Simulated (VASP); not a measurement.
# Ru: projected density of states

Ruthenium (Ru) (space group P6₃/mmc, No. 194), with a = 2.694 Å and c = 4.266 Å. Computed with PBE in VASP (17 × 17 × 9 k-points). The curves are smoothed (Gaussian, σ = 0.1 eV). Projections count the spheres around the atoms, so they don't add up to the total; percentages are shares of the projected part. Zero is the Fermi level.

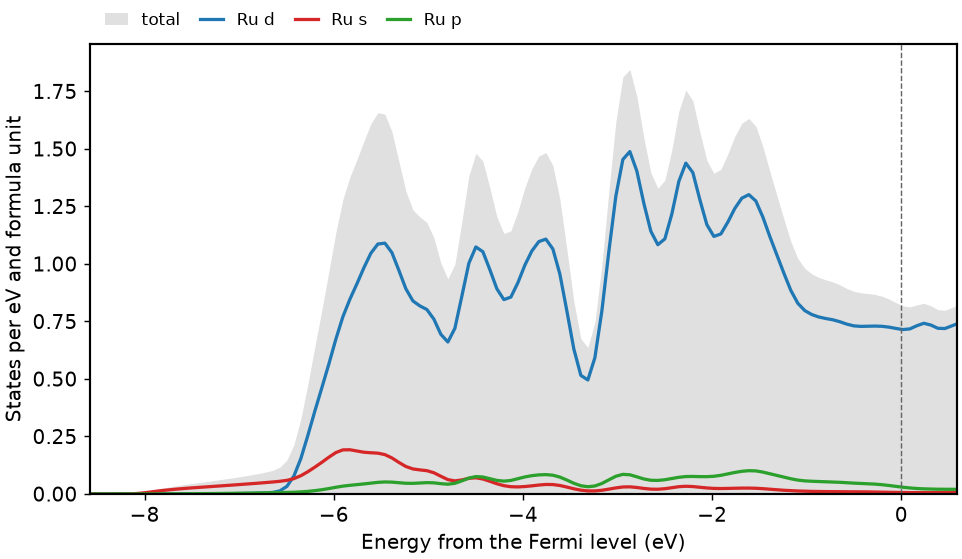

At the Fermi level lie 0.82 states per eV and formula unit, nearly all Ru d (95 %). The highest peak of filled states in the plot, at about −2.9 eV, is almost purely Ru d (93 %).

Measured cost: 32 s on 2 MPI ranks of Intel Xeon Platinum 8488C (Sapphire Rapids), shared host (VASP, SCF and DOS, PBE+D3(BJ), Ru, 2 atoms, k-mesh 17×17×9, cutoff 400 eV).
